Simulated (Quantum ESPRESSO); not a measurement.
**Relaxation of cell and atoms of Sn**

System: Sn (1 atom in the cell).
Method: Kohn-Sham DFT of a periodic cell, PBEsol with rVV10, GBRV 1.5 PBEsol, no spin polarisation (Quantum ESPRESSO 7.5).

The structure derives from a Materials Project entry.

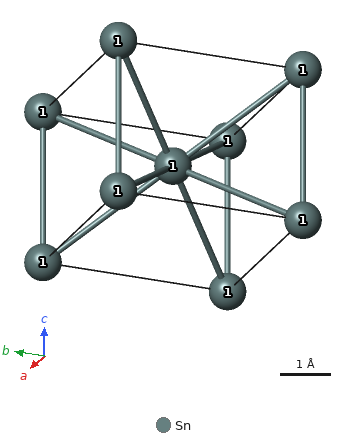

Fig. 1: The structure (ball-and-stick view of the cell 2 times as large as that of the calculation, set on its symmetry axes, seen at an oblique angle; atoms are numbered from 1 in the order of the input). An atom can appear more than once, as a periodic image. Near neighbours in the periodic cell (some may lie outside the picture): Sn has 10 Sn at 3.32 Å.

### The input
```
&CONTROL
  calculation = 'vc-relax'
  prefix = 'pwscf'
  outdir = './tmp'
  pseudo_dir = './pseudo'
  tprnfor = .true.
  tstress = .true.
  disk_io = 'low'
  nstep = 40
  forc_conv_thr = 0.0004
  etot_conv_thr = 1d-05
/
&SYSTEM
  ibrav = 0
  nat = 1
  ntyp = 1
  ecutwfc = 68
  ecutrho = 544
  nbnd = 13
  input_dft = 'sla+pw+psx+psc+vv10'
  occupations = 'smearing'
  smearing = 'fd'
  degauss = 0.00367493
/
&ELECTRONS
  conv_thr = 2d-10
  electron_maxstep = 120
  mixing_beta = 0.5
/
&IONS
  ion_dynamics = 'bfgs'
/
&CELL
  cell_dynamics = 'bfgs'
  press = 0
  press_conv_thr = 0.3
/
ATOMIC_SPECIES
Sn   118.7100 sn_pbesol_v1.4.uspp.F.UPF
CELL_PARAMETERS angstrom
  -2.0291894110    2.0291894110    1.6607599896
   2.0291894110   -2.0291894110    1.6607599896
   2.0291894110    2.0291894110   -1.6607599896
ATOMIC_POSITIONS angstrom
Sn     0.0000000000    0.0000000000    0.0000000000
K_POINTS automatic
10 10 10 0 0 0
```

Hardware: 2 threads of Arm Neoverse V2, 24 GiB of memory available, shared host.

Command:
```bash
OMP_NUM_THREADS=1 mpirun -n 2 pw.x -nk 2 -in pw.in > pw.out
```

### Log
```
This program is part of the open-source Quantum ESPRESSO suite
     for quantum simulation of materials; please cite
         "P. Giannozzi et al., J. Phys.:Condens. Matter 21 395502 (2009);
         "P. Giannozzi et al., J. Phys.:Condens. Matter 29 465901 (2017);
         "P. Giannozzi et al., J. Chem. Phys. 152 154105 (2020);
          URL
     in publications or presentations arising from this work. More details at

     IMPORTANT: XC functional enforced from input :
     Exchange-correlation= SLA+PW+PSX+PSC+VV10
                           (   1   4  10   8  26   0   0)
     Any further DFT definition will be discarded
     Please, verify this is what you really want

     Message from routine setup:
     using ibrav=0 with symmetry is DISCOURAGED, use correct ibrav instead

     K-points division:     npool     =       2
     Subspace diagonalization in iterative solution of the eigenvalue problem:
     a serial algorithm will be used

     G-vector sticks info
     --------------------
     sticks:   dense  smooth     PW     G-vecs:    dense   smooth      PW
     Sum        1483     745    253                39679    13961    2909

     Using Slab Decomposition

     bravais-lattice index     =            0
     lattice parameter (alat)  =       6.2656  a.u.
     unit-cell volume          =     184.5902 (a.u.)^3
     number of atoms/cell      =            1
     number of atomic types    =            1
     number of electrons       =        14.00
     number of Kohn-Sham states=           13
     kinetic-energy cutoff     =      68.0000  Ry
     charge density cutoff     =     544.0000  Ry
     scf convergence threshold =      2.0E-10
     mixing beta               =       0.5000
     number of iterations used =            8  plain     mixing
     energy convergence thresh.=      1.0E-05
     force convergence thresh. =      4.0E-04
     press convergence thresh. =      3.0E-01
     Exchange-correlation= SLA+PW+PSX+PSC+VV10
                           (   1   4  10   8  26   0   0)
     nstep                     =           40

     celldm(1)=   6.265616  celldm(2)=   0.000000  celldm(3)=   0.000000
     celldm(4)=   0.000000  celldm(5)=   0.000000  celldm(6)=   0.000000

     crystal axes: (cart. coord. in units of alat)
               a(1) = (  -0.612009   0.612009   0.500890 )
               a(2) = (   0.612009  -0.612009   0.500890 )
               a(3) = (   0.612009   0.612009  -0.500890 )

     reciprocal axes: (cart. coord. in units 2 pi/alat)
               b(1) = (  0.000000  0.816982  0.998224 )
               b(2) = (  0.816982  0.000000  0.998224 )
               b(3) = (  0.816982  0.816982  0.000000 )

     PseudoPot. # 1 for Sn read from file:
     sn_pbesol_v1.4.uspp.F.UPF
     Pseudo is Ultrasoft + core correction, Zval = 14.0
     Generated by new atomic code, or converted to UPF format
     Using radial grid of  891 points,  6 beta functions with:
                l(1) =   0
                l(2) =   0
                l(3) =   1
                l(4) =   1
                l(5) =   2
                l(6) =   2
     Q(r) pseudized with  8 coefficients,  rinner =    1.350   1.350   1.350
                                                       1.350   1.350

     atomic species   valence    mass     pseudopotential
     Sn               14.00   118.71000     Sn( 1.00)

     16 Sym. Ops., with inversion, found

   Cartesian axes

     site n.     atom                  positions (alat units)
         1        Sn     tau(   1) = (   0.0000000   0.0000000   0.0000000  )

     number of k points=   102  Fermi-Dirac smearing, width (Ry)=  0.0037

     Number of k-points >= 100: set verbosity='high' to print them.

     Dense  grid:    39679 G-vectors     FFT dimensions: (  48,  48,  48)

     Smooth grid:    13961 G-vectors     FFT dimensions: (  36,  36,  36)

     Initial potential from superposition of free atoms

     starting charge      13.0000, renormalised to      14.0000

Carrying out rVV10 run using the following parameters:
Nqs =      20    Nr_points =    1024   r_max =   100.000
b_value =  6.30000    beta =  0.00901
     q_mesh =  0.00010000  0.00030000  0.00058939  0.00100810
               0.00161396  0.00249058  0.00375900  0.00559430
               0.00824984  0.01209221  0.01765183  0.02569619
               0.03733578  0.05417739  0.07854596  0.11380545
               0.16482331  0.23864234  0.34545298  0.50000000

Gradients computed in Reciprocal space

     Starting wfcs are    9 randomized atomic wfcs +    4 random wfcs

     Self-consistent Calculation

     iteration #  1     ecut=    68.00 Ry     beta= 0.50
     Davidson diagonalization with overlap
     ethr =  1.00E-02,  avg # of iterations =  7.2

     total energy              =    -158.50154188 Ry
     estimated scf accuracy    <       1.19578015 Ry

     iteration #  2     ecut=    68.00 Ry     beta= 0.50
     Davidson diagonalization with overlap
     ethr =  8.54E-03,  avg # of iterations =  2.0

     total energy              =    -158.78263083 Ry
     estimated scf accuracy    <       0.01173718 Ry

     iteration #  3     ecut=    68.00 Ry     beta= 0.50
     Davidson diagonalization with overlap
     ethr =  8.38E-05,  avg # of iterations =  4.6

     total energy              =    -158.78393953 Ry
     estimated scf accuracy    <       0.00295309 Ry

     iteration #  4     ecut=    68.00 Ry     beta= 0.50
     Davidson diagonalization with overlap
     ethr =  2.11E-05,  avg # of iterations =  2.5

     total energy              =    -158.78433624 Ry
     estimated scf accuracy    <       0.00032204 Ry

     iteration #  5     ecut=    68.00 Ry     beta= 0.50
     Davidson diagonalization with overlap
     ethr =  2.30E-06,  avg # of iterations =  3.7

     total energy              =    -158.78445120 Ry
     estimated scf accuracy    <       0.00002144 Ry

     iteration #  6     ecut=    68.00 Ry     beta= 0.50
     Davidson diagonalization with overlap
     ethr =  1.53E-07,  avg # of iterations =  1.6

     total energy              =    -158.78444649 Ry
     estimated scf accuracy    <       0.00000824 Ry

     iteration #  7     ecut=    68.00 Ry     beta= 0.50
     Davidson diagonalization with overlap
     ethr =  5.89E-08,  avg # of iterations =  2.0

     total energy              =    -158.78444896 Ry
     estimated scf accuracy    <       0.00000004 Ry

     iteration #  8     ecut=    68.00 Ry     beta= 0.50
     Davidson diagonalization with overlap
     ethr =  3.05E-10,  avg # of iterations =  4.1

     total energy              =    -158.78444899 Ry
     estimated scf accuracy    <          3.4E-09 Ry

     iteration #  9     ecut=    68.00 Ry     beta= 0.50
     Davidson diagonalization with overlap
     ethr =  2.46E-11,  avg # of iterations =  2.3

     total energy              =    -158.78444899 Ry
     estimated scf accuracy    <          9.6E-10 Ry

     iteration # 10     ecut=    68.00 Ry     beta= 0.50
     Davidson diagonalization with overlap
     ethr =  6.86E-12,  avg # of iterations =  2.2

     End of self-consistent calculation

     Number of k-points >= 100: set verbosity='high' to print the bands.

     the Fermi energy is    10.4807 ev

!    total energy              =    -158.78444899 Ry
     estimated scf accuracy    <          1.9E-12 Ry
     smearing contrib. (-TS)   =      -0.00034342 Ry
     internal energy E=F+TS    =    -158.78410557 Ry

     The total energy is F=E-TS. E is the sum of the following terms:
     one-electron contribution =     -54.39706109 Ry
     hartree contribution      =      37.27297502 Ry
     xc contribution           =     -42.39583929 Ry
     ewald contribution        =     -99.26418021 Ry

     convergence has been achieved in  10 iterations

     Forces acting on atoms (cartesian axes, Ry/au):

     atom    1 type  1   force =     0.00000000    0.00000000    0.00000000

     Total force =     0.000000     Total SCF correction =     0.000000

     Computing stress (Cartesian axis) and pressure

          total   stress  (Ry/bohr**3)                   (kbar)     P=      -42.45
  -0.00031366  -0.00000000  -0.00000000          -46.14       -0.00       -0.00
  -0.00000000  -0.00031366  -0.00000000           -0.00      -46.14       -0.00
  -0.00000000  -0.00000000  -0.00023833           -0.00       -0.00      -35.06

     BFGS Geometry Optimization
     Energy error            =      1.2E-03 Ry
     Gradient error          =      0.0E+00 Ry/Bohr
     Cell gradient error     =      4.6E+01 kbar

     number of scf cycles    =   1
     number of bfgs steps    =   0

     enthalpy           new  =    -158.7844489925 Ry

     new trust radius        =       0.0213078405 bohr
     new conv_thr            =       0.0000000002 Ry

     new unit-cell volume =    180.62395 a.u.^3 (    26.76571 Ang^3 )
     density =      7.36474 g/cm^3

CELL_PARAMETERS (angstrom)
  -2.013277303   2.013277303   1.650864967
   2.013277303  -2.013277303   1.650864967
   2.013277303   2.013277303  -1.650864967

ATOMIC_POSITIONS (angstrom)
Sn               0.0000000000        0.0000000000        0.0000000000

     NEW-OLD atomic charge density approx. for the potential
     New effective cutoffs (rho, wfc):  552.57   69.07

     Self-consistent Calculation

[... 47 further cycles ...]
     iteration #  2     ecut=    68.00 Ry     beta= 0.50
     Davidson diagonalization with overlap
     ethr =  8.47E-03,  avg # of iterations =  2.0

     total energy              =    -158.78437076 Ry
     estimated scf accuracy    <       0.01084172 Ry

     iteration #  3     ecut=    68.00 Ry     beta= 0.50
     Davidson diagonalization with overlap
     ethr =  7.74E-05,  avg # of iterations =  3.7

     total energy              =    -158.78609165 Ry
     estimated scf accuracy    <       0.00320614 Ry

     iteration #  4     ecut=    68.00 Ry     beta= 0.50
     Davidson diagonalization with overlap
     ethr =  2.29E-05,  avg # of iterations =  2.1

     total energy              =    -158.78654053 Ry
     estimated scf accuracy    <       0.00054846 Ry

     iteration #  5     ecut=    68.00 Ry     beta= 0.50
     Davidson diagonalization with overlap
     ethr =  3.92E-06,  avg # of iterations =  2.7

     total energy              =    -158.78664279 Ry
     estimated scf accuracy    <       0.00000553 Ry

     iteration #  6     ecut=    68.00 Ry     beta= 0.50
     Davidson diagonalization with overlap
     ethr =  3.95E-08,  avg # of iterations =  4.1

     total energy              =    -158.78664743 Ry
     estimated scf accuracy    <       0.00000864 Ry

     iteration #  7     ecut=    68.00 Ry     beta= 0.50
     Davidson diagonalization with overlap
     ethr =  3.95E-08,  avg # of iterations =  2.0

     total energy              =    -158.78664932 Ry
     estimated scf accuracy    <       0.00000002 Ry

     iteration #  8     ecut=    68.00 Ry     beta= 0.50
     Davidson diagonalization with overlap
     ethr =  1.47E-10,  avg # of iterations =  3.1

     total energy              =    -158.78664933 Ry
     estimated scf accuracy    <          1.7E-09 Ry

     iteration #  9     ecut=    68.00 Ry     beta= 0.50
     Davidson diagonalization with overlap
     ethr =  1.21E-11,  avg # of iterations =  2.6

     total energy              =    -158.78664934 Ry
     estimated scf accuracy    <          2.5E-10 Ry

     iteration # 10     ecut=    68.00 Ry     beta= 0.50
     Davidson diagonalization with overlap
     ethr =  1.78E-12,  avg # of iterations =  1.9

     total energy              =    -158.78664934 Ry
     estimated scf accuracy    <          2.1E-11 Ry

     iteration # 11     ecut=    68.00 Ry     beta= 0.50
     Davidson diagonalization with overlap
     ethr =  1.53E-13,  avg # of iterations =  2.6

     End of self-consistent calculation

     Number of k-points >= 100: set verbosity='high' to print the bands.

     the Fermi energy is    11.8960 ev

!    total energy              =    -158.78664934 Ry
     estimated scf accuracy    <          3.5E-14 Ry
     smearing contrib. (-TS)   =      -0.00034544 Ry
     internal energy E=F+TS    =    -158.78630389 Ry

     The total energy is F=E-TS. E is the sum of the following terms:
     one-electron contribution =     -49.57576486 Ry
     hartree contribution      =      35.55882385 Ry
     xc contribution           =     -42.45208019 Ry
     ewald contribution        =    -102.31728269 Ry

     convergence has been achieved in  11 iterations

     Forces acting on atoms (cartesian axes, Ry/au):

     atom    1 type  1   force =     0.00000000    0.00000000    0.00000000

     Total force =     0.000000     Total SCF correction =     0.000000

     Computing stress (Cartesian axis) and pressure

          total   stress  (Ry/bohr**3)                   (kbar)     P=        2.74
   0.00001971  -0.00000000  -0.00000000            2.90       -0.00       -0.00
  -0.00000000   0.00001971  -0.00000000           -0.00        2.90       -0.00
  -0.00000000  -0.00000000   0.00001645           -0.00       -0.00        2.42

=------------------------------------------------------------------------------=
   JOB DONE.
=------------------------------------------------------------------------------=
```

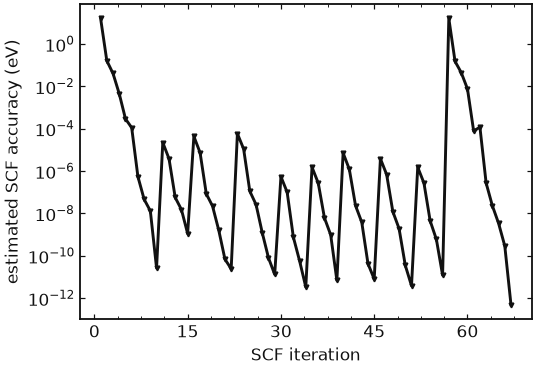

Fig. 2: Convergence of the self-consistent field: estimated SCF accuracy against the iteration. The field takes 67 iterations in all.

### Key numbers

```json
{"quantity": "outcome", "value": "converged"}
{"quantity": "space group (tolerance 0.01 Å)", "value": "I4/mmm (139)"}
{"quantity": "electrons treated", "value": "14"}
{"quantity": "free energy", "value": "−2160.4024 eV"}
{"quantity": "Fermi energy", "value": "11.896 eV"}
{"quantity": "gap on the k-point mesh", "value": "none (metallic)"}
{"quantity": "pressure", "value": "0.27 GPa"}
{"quantity": "final volume", "value": "25.02 Å³"}
{"quantity": "largest force (length of the vector) at the end", "value": "under 0.001 eV/Å"}
{"quantity": "final cell", "value": "a = 3.211 Å, b = 3.211 Å, c = 3.211 Å, α = 105.18°, β = 105.18°, γ = 118.44°"}
{"quantity": "wall time", "value": "2.8 min (CPU time 5.6 min)"}
{"quantity": "peak memory", "value": "0.32 GiB"}
```

Further notes kept with the run: rVV10 parameter b fitted to another functional. Points of doubt noted for this run: rvv10 parameter b fitted to another functional.
